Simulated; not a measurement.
# Neighbours in BiAu₂, shell by shell

BiAu₂ (space group Fd3̄m, No. 227); a = 7.980 Å. This is the relaxed structure, by r²SCAN with rVV10 dispersion.

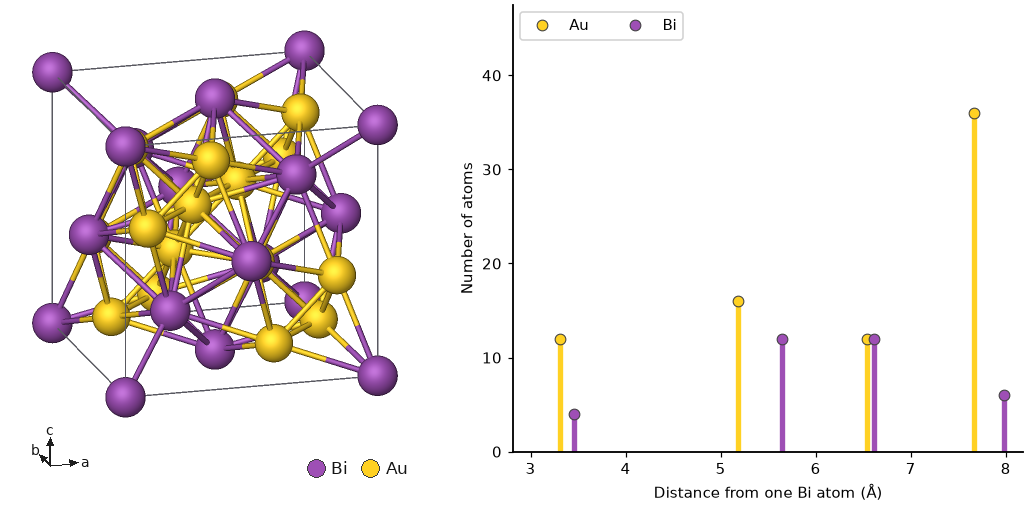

Counting outward from one Bi, the atoms come in shells: 12 Au at 3.31 Å, 4 Bi at 3.46 Å, 16 Au at 5.18 Å and 12 Bi at 5.64 Å. These are the distances at which a pair distribution function of the crystal peaks. The nearest other Bi atoms lie 3.46 Å away, 1.04 times as far as the first shell.

| distance (Å) | element | atoms |
| --- | --- | --- |
| 3.308 | Au | 12 |
| 3.456 | Bi | 4 |
| 5.183 | Au | 16 |
| 5.643 | Bi | 12 |
| 6.541 | Au | 12 |
| 6.617 | Bi | 12 |
| 7.662 | Au | 36 |
| 7.980 | Bi | 6 |

The run (cell relaxation, r2SCAN+rVV10, BiAu2, 6 atoms, k-mesh 6×6×6, cutoff 500 eV) took 11 s on 8 threads of Intel Xeon Platinum 8488C (Sapphire Rapids), shared host.
